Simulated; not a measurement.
## Geometry relaxation of CH7ClGe

System: CH7ClGe.
Method: RKS PBE0-D4/def2-SVP.

The input holds or restrains some coordinates. Figures and captions count atoms from 1; the log counts them from 0 in places.

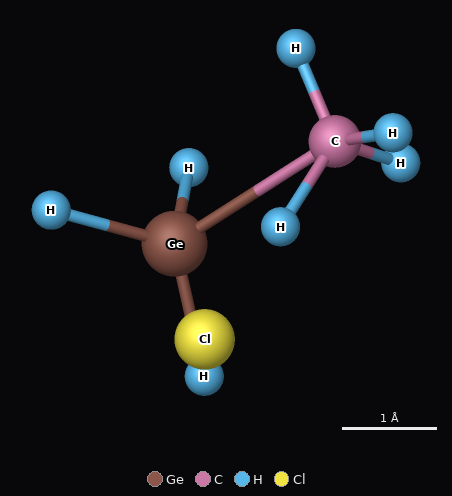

Figure 1. The structure as given in the input (ball-and-stick view, seen at a tilt). Sticks mark near contacts.

**Summary**

- outcome: converged under the restraints of the input
- total energy: −70165.8743 eV
- mean-field energy: −70165.7161 eV
- dispersion energy: −0.1581 eV
- SCF solution under orbital rotations: stable
- largest force (length of the vector) at the end, held atoms and coordinates included: 0.805 eV/Å
- dipole moment: 4.35 D
- hardware: 3 CPU threads, shared host
- wall time: 20 s (CPU time 26 s)
- peak memory: 0.24 GiB

**The input**
```yaml
crystal:
  periodic: [false, false, false]
  atoms:
    - {symbol: Ge, position_ang: [-0.401500, 0.360800, -1.022900]}
    - {symbol: C, position_ang: [0.372900, -0.784000, 0.730900]}
    - {symbol: H, position_ang: [-1.799800, 0.840800, -0.838700]}
    - {symbol: H, position_ang: [0.621300, 1.240900, -1.652200]}
    - {symbol: H, position_ang: [-0.469200, -0.925900, -1.857300]}
    - {symbol: H, position_ang: [0.218900, 0.506100, 0.892900]}
    - {symbol: Cl, position_ang: [-0.014200, 2.186200, 1.016400]}
    - {symbol: H, position_ang: [-0.450600, -1.497600, 0.752700]}
    - {symbol: H, position_ang: [1.219200, -1.221500, 0.202300]}
    - {symbol: H, position_ang: [0.703000, -0.705800, 1.775800]}
basis:
  gaussian: {orbitals: def2-SVP}
hamiltonian: {xc: pbe0, dispersion: d4}
relax: {f_tol: 0.04, max_steps: 150, escape_saddle: false, constraints: [{distance: [0, 6]}, {distance: [1, 5]}, {distance: [0, 1]}, {distance: [5, 6]}]}
```

Command:
```bash
dft run in.yaml --threads 3 --pin off --events-out ev --progress --plain --max-ram 6092MiB
```

**Log**
```
Functional definition: PBE0
  name "PBE0"
  cite "Adamo & Barone, J. Chem. Phys. 110, 6158 (1999) doi:10.1063/1.478522"
  cite "Perdew, Burke & Ernzerhof, Phys. Rev. Lett. 77, 3865 (1996) doi:10.1103/PhysRevLett.77.3865"
  parent pbe
  parameter a = 0.25
  parameter kappa = 0.804
  parameter beta = 0.06672455060314922
  exchange = (1 - a)*pbe_x(kappa = kappa, mu = beta*pi^2/3) + a*exact_x
  correlation = pbe_c(beta = beta)
1064 factors; integrals over basis functions are off by at most 3.3e-4 eV
mean field evaluation 1: about -70162.2683 eV, gradient 3.9e1 eV
mean field evaluation 2: about -70161.2117 eV, gradient 4.3e1 eV
mean field evaluation 4: about -70165.6314 eV, gradient 1.2e0 eV
mean field evaluation 8: about -70165.6461 eV, gradient 2.1e-2 eV
mean field -70165.64610455 eV, -2578.5399343591 hartree, gradient 2.3e-5 eV, S^2 0.000000; 0 other end points of the search recorded, 0 dependent functions left out
the calculation of the forces begins
reference -70165.64613008 eV, -2578.5399352973 hartree; 31, 31 occupied and 68, 68 virtual orbitals, 1064 factors
relax step   1: F+E_penalty+E_count = -70165.80399884 eV  Δ(F+E_penalty+E_count) = +0.000e0 eV  max|allowed force component| = 6.251e-1 eV/Å  Δτ_max = 0.0000 Å  (24 SCF iters, accepted)
  distance Ge 0 - Cl 6 held at 2.764205 Å   reaction = -1.8124e-1 eV/Å
  distance C 1 - H 5 held at 1.309320 Å   reaction = -5.0051e-1 eV/Å
  distance Ge 0 - C 1 held at 2.232952 Å   reaction = +8.2782e-1 eV/Å
  distance H 5 - Cl 6 held at 1.700683 Å   reaction = +3.0545e-1 eV/Å
these checks for a lower state are left out or cut short: starts, cluster_reference, orbital_swaps, neighbouring_geometries, increment
1064 factors; integrals over basis functions are off by at most 3.5e-4 eV
mean field evaluation 16: about -70165.6950 eV, gradient 4.6e-2 eV
mean field -70165.70310010 eV, -2578.5420289068 hartree, gradient 1.1e-5 eV, S^2 0.000000; 0 other end points of the search recorded, 0 dependent functions left out
the calculation of the forces begins
reference -70165.70312563 eV, -2578.5420298453 hartree; 31, 31 occupied and 68, 68 virtual orbitals, 1064 factors
relax step   2: F+E_penalty+E_count = -70165.86142560 eV  Δ(F+E_penalty+E_count) = -5.743e-2 eV  max|allowed force component| = 2.928e-1 eV/Å  Δτ_max = 0.1002 Å  (28 SCF iters, accepted)
  distance Ge 0 - Cl 6 held at 2.764205 Å   reaction = -2.5722e-1 eV/Å
  distance C 1 - H 5 held at 1.309320 Å   reaction = -4.1691e-1 eV/Å
  distance Ge 0 - C 1 held at 2.232952 Å   reaction = +5.9737e-1 eV/Å
  distance H 5 - Cl 6 held at 1.700683 Å   reaction = +3.4821e-1 eV/Å
these checks for a lower state are left out or cut short: starts, cluster_reference, orbital_swaps, neighbouring_geometries, increment
1064 factors; integrals over basis functions are off by at most 3.6e-4 eV
mean field -70165.71540512 eV, -2578.5424811079 hartree, gradient 1.2e-5 eV, S^2 0.000000; 0 other end points of the search recorded, 0 dependent functions left out
the calculation of the forces begins
reference -70165.71543070 eV, -2578.5424820480 hartree; 31, 31 occupied and 68, 68 virtual orbitals, 1064 factors
relax step   3: F+E_penalty+E_count = -70165.87354788 eV  Δ(F+E_penalty+E_count) = -1.212e-2 eV  max|allowed force component| = 5.659e-2 eV/Å  Δτ_max = 0.0540 Å  (30 SCF iters, accepted)
  distance Ge 0 - Cl 6 held at 2.764205 Å   reaction = -2.7407e-1 eV/Å
  distance C 1 - H 5 held at 1.309320 Å   reaction = -4.1230e-1 eV/Å
  distance Ge 0 - C 1 held at 2.232952 Å   reaction = +5.9398e-1 eV/Å
  distance H 5 - Cl 6 held at 1.700683 Å   reaction = +3.8897e-1 eV/Å
these checks for a lower state are left out or cut short: starts, cluster_reference, orbital_swaps, neighbouring_geometries, increment
1064 factors; integrals over basis functions are off by at most 3.6e-4 eV
mean field evaluation 32: about -70165.7161 eV, gradient 6.4e-4 eV
mean field -70165.71611195 eV, -2578.5425070837 hartree, gradient 2.4e-5 eV, S^2 0.000000; 0 other end points of the search recorded, 0 dependent functions left out
the calculation of the forces begins
reference -70165.71613755 eV, -2578.5425080244 hartree; 31, 31 occupied and 68, 68 virtual orbitals, 1064 factors
relax step   4: F+E_penalty+E_count = -70165.87426093 eV  Δ(F+E_penalty+E_count) = -7.131e-4 eV  max|allowed force component| = 1.504e-2 eV/Å  Δτ_max = 0.0122 Å  (23 SCF iters, accepted)
```

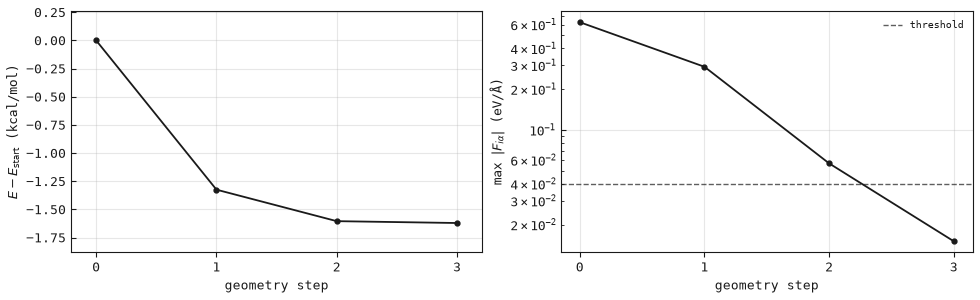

Figure 2. Progress of the restrained relaxation, step by step (the first geometry is step 0 here and step 1 in the log).

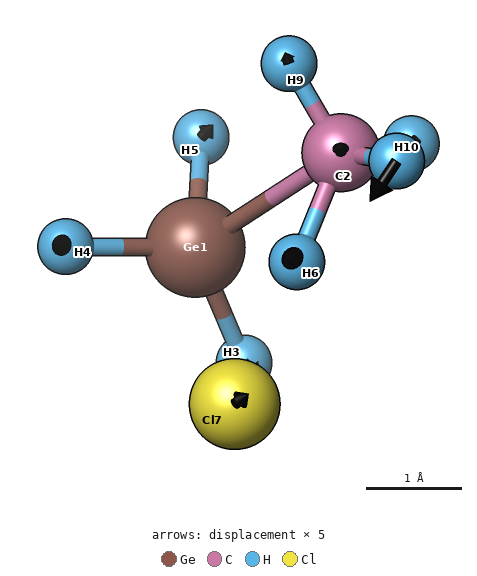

Figure 3. The starting structure with the displacements as black arrows, magnified 5 times (ball-and-stick view, seen at a tilt). The two geometries are laid on each other by the best rigid fit. The largest move after the best rigid fit is that of H10, 0.10 Å. By element the largest moves are H 0.10 Å, Cl 0.04 Å, C 0.03 Å, Ge 0.01 Å. Distances before and after: Ge1–H3 1.490 → 1.523 Å, Ge1–H5 1.535 → 1.558 Å, C2–H8 1.090 → 1.098 Å, C2–H10 1.099 → 1.106 Å. Among the angles that change: Ge1–C2–H10 144.6° → 137.1°, H6–C2–H10 81.2° → 76.5°, Ge1–C2–H6 63.3° → 60.6°. After 3 geometry steps the energy has fallen by 1.62 kcal/mol. The largest force component left free by the constraints goes from 0.63 to 0.015 eV/Å. (Atoms are counted from 1 in the order of the input.)

```
  distance Ge 0 - Cl 6 held at 2.764205 Å   reaction = -2.9079e-1 eV/Å
  distance C 1 - H 5 held at 1.309320 Å   reaction = -3.9331e-1 eV/Å
  distance Ge 0 - C 1 held at 2.232952 Å   reaction = +6.0974e-1 eV/Å
  distance H 5 - Cl 6 held at 1.700683 Å   reaction = +4.2014e-1 eV/Å
1064 factors; integrals over basis functions are off by at most 3.6e-4 eV
mean field -70165.71611195 eV, -2578.5425070837 hartree, gradient 2.4e-5 eV, S^2 0.000000; 1 other end points of the search recorded, 0 dependent functions left out
the calculation of the forces begins
reference -70165.71613755 eV, -2578.5425080244 hartree; 31, 31 occupied and 68, 68 virtual orbitals, 1064 factors
Total energy: -70165.87428653 eV, -2578.5483198922 hartree
Atom 0 at    -0.402641     0.369678    -1.021525 Å, force     0.169648    -0.513878     0.253643 eV/Å
Atom 1 at     0.370357    -0.807742     0.711170 Å, force    -0.159808    -0.075114    -0.515737 eV/Å
Atom 2 at    -1.831487     0.849353    -0.800613 Å, force     0.006257    -0.001350     0.001954 eV/Å
Atom 3 at     0.667410     1.260923    -1.638940 Å, force    -0.002935    -0.003476     0.005675 eV/Å
Atom 4 at    -0.456889    -0.957898    -1.835917 Å, force    -0.000540     0.001540     0.000283 eV/Å
Atom 5 at     0.201664     0.484589     0.836642 Å, force    -0.101182     0.793212     0.088333 eV/Å
Atom 6 at    -0.001826     2.160018     1.046048 Å, force     0.094324    -0.234609     0.167898 eV/Å
Atom 7 at    -0.466910    -1.517135     0.757615 Å, force     0.005985     0.015042     0.002892 eV/Å
Atom 8 at     1.238597    -1.235904     0.192353 Å, force    -0.007600     0.012315     0.007038 eV/Å
Atom 9 at     0.681726    -0.605882     1.753068 Å, force    -0.004149     0.006318    -0.011979 eV/Å
Dipole moment:     0.018853    -0.836114    -0.349755 e Å
```

**Trajectory as extended XYZ (Å, eV, eV/Å), 4 frames, from step=1 to step=4**
```
10
Properties=species:S:1:pos:R:3:forces:R:3 step=1 energy=-70165.80400
Ge   -0.4015    0.3608   -1.0229    0.2741  -0.5773   0.6002
C     0.3729   -0.7840    0.7309   -0.2010  -0.1683  -0.6783
H    -1.7998    0.8408   -0.8387   -0.6251   0.1944   0.1806
H     0.6213    1.2409   -1.6522    0.5366   0.3941  -0.2122
H    -0.4692   -0.9259   -1.8573    0.0518  -0.4324  -0.0593
H     0.2189    0.5061    0.8929   -0.1394   0.7087  -0.0507
Cl   -0.0142    2.1862    1.0164    0.1257  -0.2741   0.2392
H    -0.4506   -1.4976    0.7527   -0.3376  -0.1516  -0.0125
H     1.2192   -1.2215    0.2023    0.3017  -0.0557  -0.2236
H     0.7030   -0.7058    1.7758    0.0131   0.3621   0.2164
10
Properties=species:S:1:pos:R:3:forces:R:3 step=2 energy=-70165.86143
Ge   -0.4092    0.3830   -1.0333    0.2650  -0.7197   0.4399
C     0.3639   -0.8021    0.6941   -0.0520  -0.1488  -0.2134
H    -1.8307    0.8612   -0.7937   -0.0715   0.0075  -0.0513
H     0.6661    1.2728   -1.6317    0.0240   0.0246  -0.0844
H    -0.4350   -0.9840   -1.7831   -0.0707   0.1254  -0.1472
H     0.2004    0.4896    0.8323   -0.1001   0.7204   0.0575
Cl   -0.0032    2.1651    1.0404    0.0903  -0.2147   0.1665
H    -0.4634   -1.5227    0.7463   -0.0605   0.0753  -0.0386
H     1.2328   -1.2425    0.1869    0.0037   0.0839  -0.0618
H     0.6783   -0.6203    1.7416   -0.0282   0.0460  -0.0674
10
Properties=species:S:1:pos:R:3:forces:R:3 step=3 energy=-70165.87355
Ge   -0.4033    0.3707   -1.0232    0.1793  -0.5290   0.2806
C     0.3696   -0.8045    0.7110   -0.1361  -0.1202  -0.4709
H    -1.8313    0.8507   -0.8004   -0.0030  -0.0039  -0.0057
H     0.6665    1.2625   -1.6389    0.0010  -0.0039  -0.0059
H    -0.4537   -0.9634   -1.8294   -0.0061   0.0304  -0.0023
H     0.2028    0.4876    0.8403   -0.1029   0.7660   0.0750
Cl   -0.0033    2.1637    1.0422    0.0957  -0.2314   0.1724
H    -0.4671   -1.5155    0.7532    0.0041   0.0316   0.0035
H     1.2358   -1.2342    0.1890   -0.0097   0.0268   0.0098
H     0.6840   -0.6175    1.7561   -0.0224   0.0336  -0.0566
10
Properties=species:S:1:pos:R:3:forces:R:3 step=4 energy=-70165.87426
Ge   -0.4026    0.3697   -1.0215    0.1696  -0.5139   0.2536
C     0.3704   -0.8077    0.7112   -0.1598  -0.0751  -0.5157
H    -1.8315    0.8494   -0.8006    0.0063  -0.0014   0.0020
H     0.6674    1.2609   -1.6389   -0.0029  -0.0035   0.0057
H    -0.4569   -0.9579   -1.8359   -0.0005   0.0015   0.0003
H     0.2017    0.4846    0.8366   -0.1012   0.7932   0.0883
Cl   -0.0018    2.1600    1.0460    0.0943  -0.2346   0.1679
H    -0.4669   -1.5171    0.7576    0.0060   0.0150   0.0029
H     1.2386   -1.2359    0.1924   -0.0076   0.0123   0.0070
H     0.6817   -0.6059    1.7531   -0.0041   0.0063  -0.0120
```

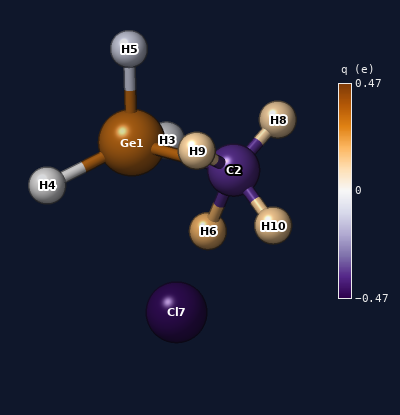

Figure 4. Mulliken charges, as the colour of each atom (ball-and-stick view, seen at a tilt; atoms are numbered from 1 in the order of the input). By element: Ge +0.33, C −0.37, H −0.08 to +0.18 and Cl −0.44 e.

Hardware: 3 threads of Intel Xeon at 2.3 GHz. The machine was shared with other jobs. The program was a development build.
